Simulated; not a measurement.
**Single-point calculation of CaZn2P2**

CaZn2P2 (P-3m1, 5 atoms in the cell), computed with DFT PBE, scalar-relativistic, plane waves, PAW, no spin polarisation.

The structure derives from an entry of the Crystallography Open Database. Figures and captions count atoms from 1; the log counts them from 0 in places.

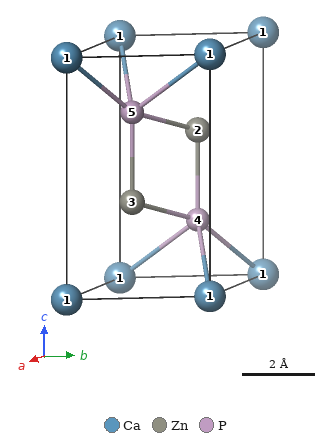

Fig. 1: The input geometry (ball-and-stick view of the cell of the calculation, seen slightly off an axis; atoms are numbered from 1 in the order of the input). An atom can appear more than once, as a periodic image. Near neighbours in the periodic cell (some may lie outside the picture): Ca has 6 P at 2.93 Å; Zn has 4 P at 2.44 to 2.54 Å; P has 3 Ca at 2.93 Å and 4 Zn at 2.44 to 2.54 Å.

## Results in brief

```tsv
quantity	value
outcome	converged
space group (tolerance 0.01 Å)	P-3m1 (164)
electrons treated	44
free energy	−9969.8771 eV
Fermi energy	8.800 eV
gap on the k-point mesh	0.92 eV
pressure	0.08 GPa
largest force (length of the vector)	0.066 eV/Å
hardware	2 threads of Arm Neoverse N1, 98 GiB of memory available, shared host
wall time	41 s (CPU time 79 s)
peak memory	0.44 GiB
```

## Input file
```yaml
crystal:
  lattice:
    - [4.038, 0.0, 0.0]
    - [-2.019, 3.4970105805, 0.0]
    - [0.0, 0.0, 6.836]
  atoms:
    - { symbol: Ca, position: [0.0, 0.0, 0.0] }
    - { symbol: Zn, position: [0.3333333333, 0.6666666667, 0.6318] }
    - { symbol: Zn, position: [0.6666666667, 0.3333333333, 0.3682] }
    - { symbol: P, position: [0.3333333333, 0.6666666667, 0.2606] }
    - { symbol: P, position: [0.6666666667, 0.3333333333, 0.7394] }
basis:
  ecutwfc: 420
  fft_grid_basis: typed
kpoints:
  mp_grid: { grid: [9, 9, 6] }
hamiltonian:
  xc: pbe
  pseudopotentials: { kind: paw }
scf:
  occupations: { method: gaussian, width: 0.05 }
output:
  forces: true
  stress: true
  eigenvalues: true
  bader: true
  write_density: true
  volumetric_format: npy
  elf: true
```

Launched with:
```bash
dft run input.yaml --threads 2 --pin off --max-ram 4096MiB --backend cpu --events-out ev --progress --plain --runs-dir out
```

## What the program printed
```
Engine: dft, aarch64-unknown-linux-gnu
Pseudopotentials: kind: paw
Pseudopotential: Ca, paw, valence charge 10, recommended cutoff 420 eV (normal), Ca.paw
Pseudopotential: Zn, paw, valence charge 12, recommended cutoff 420 eV (normal), Zn.paw
Pseudopotential: P, paw, valence charge 5, recommended cutoff 420 eV (normal), P.paw
Functional definition: PBE
  parameter kappa = 0.804
  parameter beta = 0.06672455060314922
  exchange = pbe_x(kappa = kappa, mu = beta*pi^2/3)
  correlation = pbe_c(beta = beta)
Crystal: 5 atoms, lattice volume = 96.531 Å³
Basis set: ecut = 420 eV, 1883 PW (Γ), exchange–correlation on 54×54×96 points (8 copies of the dense FFT grid, shifted against one another)
Bands: 27, of which v1, the nominal top of the filled ones, is band 22 counted from 1 (21 counted from 0)
Symmetry: 12 space group operations
Space group: P-3m1 (ITA 164), of the structure as read, at distance tolerance 4.6e-5 Å
k-points: 62 of 486
Non-local potential: Ca, projectors of the file, l = 0: 3, l = 1: 2, l = 2: 2
Non-local potential: Zn, projectors of the file, l = 0: 2, l = 1: 2, l = 2: 3, l = 3: 1
Non-local potential: P, projectors of the file, l = 0: 2, l = 1: 2, l = 2: 2
PAW form: soft (Blöchl's): semilocal exchange-correlation on the pseudo side does not see the compensation charge
PAW one-centre angular grid: Ca, 110 points (default); XC on 64 Gauss nodes
PAW one-centre angular grid: Zn, 590 points (default); XC on 64 Gauss nodes
PAW one-centre angular grid: P, 110 points (default); XC on 64 Gauss nodes
Initial density: superposition of atomic densities (neutral atoms: chi_scale 0, normalization atom), corrected by the library's trained network
Initial wavefunctions: pseudopotential atomic-orbital guess
Functional: x = pbe(κ = 0.804, μ = 0.2195149727645171), c = pbe(β = 0.06672455060314922)
SCF iter   1: F=—  HF=-9969.877973 eV  |F-HF|=—  |Δ(HF+E_count)|=         —  Δρ=1.76e-3  dr2=4.26e-3  ethr=1.77e-3  ⟨swp⟩=9.4  Hψ=9758  notcnv=0
preconditioner: auto → Resta (q_TF=auto, 2.393 Å⁻¹)  ε∞=5.7  [insulator: Δε(μ)=0.896 eV  Ē_g=11.314 eV  σ=0.050 eV  W_gap=1.00  n_scr=22 (ndim 8)  ℏωp=24.5 eV  f_vac=0.008  D(μ)=0.00/eV (n_scr^D=0)  ε∞_Penn≈5.7]
SCF iter   2: F=—  HF=-9969.877143 eV  |F-HF|=—  |Δ(HF+E_count)|=   8.30e-4  Δρ=1.08e-3  dr2=1.38e-3  ethr=9.67e-6  ⟨swp⟩=2.5  Hψ=3249  notcnv=0  defer=9
SCF iter   3: F=—  HF=-9969.877334 eV  |F-HF|=—  |Δ(HF+E_count)|=   1.90e-4  Δρ=8.41e-4  dr2=4.51e-4  ethr=3.14e-6  ⟨swp⟩=2.0  Hψ=2732  notcnv=0  defer=13
SCF iter   4: F=—  HF=-9969.877125 eV  |F-HF|=—  |Δ(HF+E_count)|=   2.08e-4  Δρ=1.85e-4  dr2=4.74e-5  ethr=1.03e-6  ⟨swp⟩=2.0  Hψ=2608  notcnv=0  defer=11
SCF iter   5: F=—  HF=-9969.877138 eV  |F-HF|=—  |Δ(HF+E_count)|=   1.27e-5  Δρ=7.95e-5  dr2=9.39e-6  ethr=1.08e-7  ⟨swp⟩=2.2  Hψ=2763  notcnv=0  defer=11
SCF iter   6: F=—  HF=-9969.877144 eV  |F-HF|=—  |Δ(HF+E_count)|=   5.39e-6  Δρ=2.06e-5  dr2=5.98e-7  ethr=2.13e-8  ⟨swp⟩=2.0  Hψ=2718  notcnv=0  defer=11
SCF iter   7: F=-9969.877144 eV  HF=-9969.877144 eV  |F-HF|=3.36e-8  |Δ(HF+E_count)|=   5.30e-7  Δρ=5.29e-6  dr2=3.66e-8  ethr=2.27e-10  ⟨swp⟩=8.6  Hψ=9412  notcnv=0
SCF 1 converged in 7 iterations: F = -9969.877144 eV  dr2 = 3.66e-8
  greatest PAW one-centre occupation: 0.995 electrons in one spin orbital (limit 2), on the Ca atom at site 0 (counted from 0), in its partial waves of l = 0
SCF converged after 7 iterations
Free energy (F): -9969.877144 eV
Harris-Foulkes:  -9969.877144 eV  (|F-HF|=3.36e-8)
Internal energy: -9969.877144 eV  (E = F + TS)
E sigma→0 (E₀):  -9969.877144 eV
Fermi energy:    8.800232 eV
--- Per-component energies (eV) ---
  E_band       = -64.516900
  E_kinetic    = 681.605648
  E_local      = -4629.862580  (includes V_loc(G=0)·N_el)
  E_nonlocal   = 1356.280119
  E_hartree    = 1897.734453
  E_xc         = -536.549453
  E_vxc        = -399.235887  (∫ρ·V_xc dr)
  E_paw        = -5650.079509  (= ΣΔE_a)
  E_vpaw       = -868.768051  (= ΣTr[D̂ρ^β])
  E_aug_tail   = -0.000749  (compensation charges beyond the density's cutoff)
  E_ewald      = -3089.005072
  E_smearing   = -0.000000  (= −TS)
  E_closure    = -0.000000  (closes the sum)
  Σ components = -9969.877144   (vs F -9969.877144, Δ=0.00e0)
--- Forces (eV/Å), atoms counted from 1 ---
  atom   1  Ca    -0.00000000    -0.00000000     0.00000000
  atom   2  Zn     0.00000000    -0.00000000     0.04838287
  atom   3  Zn     0.00000000     0.00000000    -0.04838287
  atom   4  P      0.00000000    -0.00000000     0.06602887
  atom   5  P      0.00000000     0.00000000    -0.06602887
  max |Σ_I F_I| component: 3.70e-17 eV/Å
--- Stress (GPa, compression-positive) ---
        0.119755       0.000000      -0.000000
        0.000000       0.119755       0.000000
       -0.000000       0.000000      -0.000266
  P = ⅓ Tr σ = 0.0797 GPa (0.797 kbar)
--- Band table (eV; the first three rows and the last of 62) ---
  k-point 0: bands = ["-32.4194", "-13.5011", "-13.4150", "-13.4150", "-3.4275", "-2.1414", "0.9078", "0.9078", "0.9736", "0.9736", "1.2218", "1.2218", "1.2526", "1.3318", "1.4652", "1.4652", "2.9728", "7.0264", "7.0264", "8.2514", "8.3439", "8.3439", "9.3572", "10.0379", "10.6172", "11.0627", "11.0627"]
  k-point 1: bands = ["-32.4195", "-13.5012", "-13.4150", "-13.4150", "-3.3750", "-2.2252", "0.9058", "0.9058", "0.9748", "0.9748", "1.1616", "1.2236", "1.2236", "1.3476", "1.4640", "1.4640", "3.2420", "7.0895", "7.0895", "7.6433", "8.2080", "8.2080", "9.3671", "10.5163", "10.7865", "11.1360", "11.1360"]
  k-point 2: bands = ["-32.4194", "-13.5015", "-13.4149", "-13.4149", "-3.2419", "-2.4195", "0.9019", "0.9019", "0.9770", "0.9770", "1.0435", "1.2272", "1.2272", "1.3541", "1.4615", "1.4615", "3.8429", "6.6954", "7.2722", "7.2722", "7.8979", "7.8979", "9.3967", "10.5628", "11.1466", "11.1466", "11.7889"]
  k-point 61: bands = ["-32.4116", "-13.4864", "-13.4864", "-13.4724", "-1.8737", "-1.8737", "1.0598", "1.0630", "1.0630", "1.1246", "1.1495", "1.2407", "1.2407", "1.3682", "1.6345", "1.6345", "3.1863", "3.1863", "4.3338", "5.4118", "6.4657", "6.4657", "10.4460", "10.4460", "12.3408", "12.8287", "12.8415"]
--- Bader charges: 5 sites ---
  site symbol  charge [e]  shift [e]
     0     Ca      1.3993     0.0002
     1     Zn      0.5684     0.0022
     2     Zn      0.5685     0.0022
     3      P     -1.2681     0.0021
     4      P     -1.2681     0.0021
  estimated error of the sums over rays = 5.7e-4 e
```

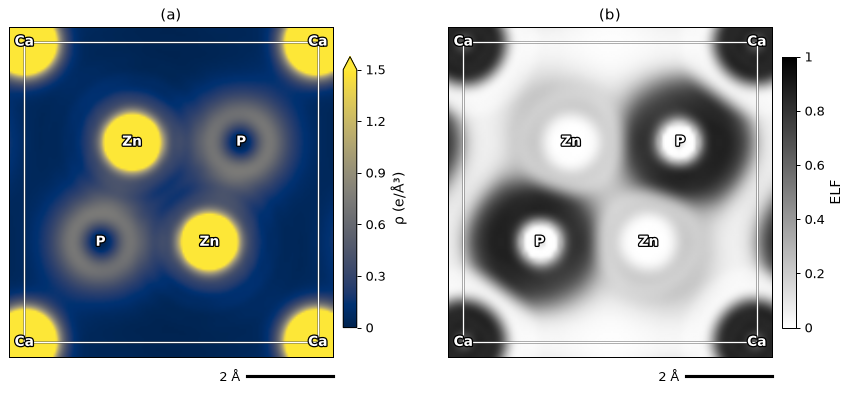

Fig. 2: (a) valence electron density; (b) electron localisation function on the (110) plane of the conventional cell. The section cuts through Ca, Zn and P sites. Zn–P (2.44 Å): ρ is about 0.42 e/Å³ halfway; the ELF is about 0.60 at the midpoint. Ca–P (2.93 Å): ρ is about 0.17 e/Å³ halfway, with its minimum of 0.15 e/Å³ about 1.3 Å from Ca; the ELF is about 0.30 at the midpoint, which marks two separate closed shells. Zn–P (2.54 Å): ρ at the midpoint is about 0.34 e/Å³; the ELF is about 0.50 at the midpoint. Away from the nuclei the density in this plane falls to 0.02 e/Å³ at its lowest. The strong features right at Ca lie inside the PAW spheres (semicore, d or f shells) and say nothing about bonding. The fields are those of the smooth PAW valence density.

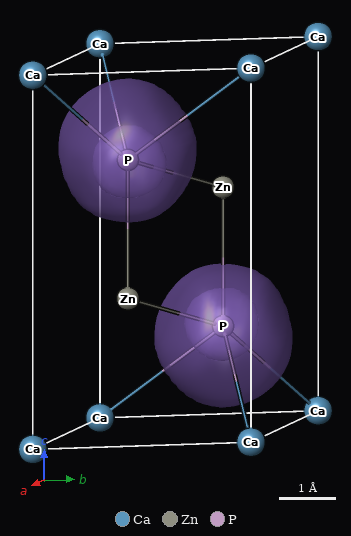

Fig. 3: Isosurface of the electron localisation function at 0.7 (purple), seen slightly off an axis. Only the valence region is drawn (cores and ρ < 0.01 e/Å³ removed). Sticks mark near contacts. The outline is the cell set on symmetry axes. Along the contacts the grid gives the following. Zn–P (2.44 Å): the ELF is about 0.60 at the midpoint. Ca–P (2.93 Å): the ELF is about 0.30 at the midpoint, which marks ionic bonding with no shared pair.

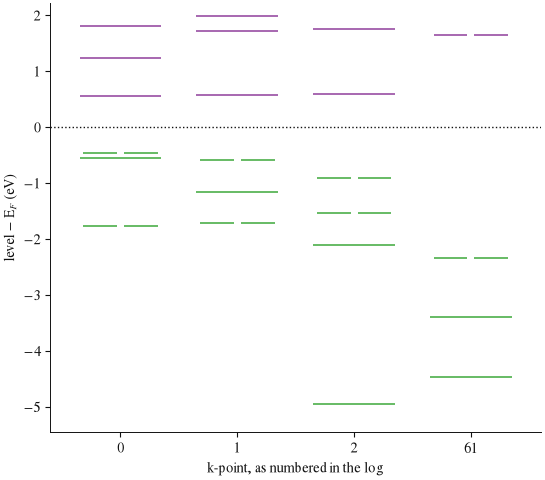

Fig. 4: Kohn–Sham levels near the Fermi level (dotted) at the few k-points that the log prints; levels within 0.02 eV of each other stand side by side. Among these points the highest filled and lowest empty levels are 1.01 eV apart; the gap on the full mesh, 0.92 eV, has an edge at a point that isn't printed.
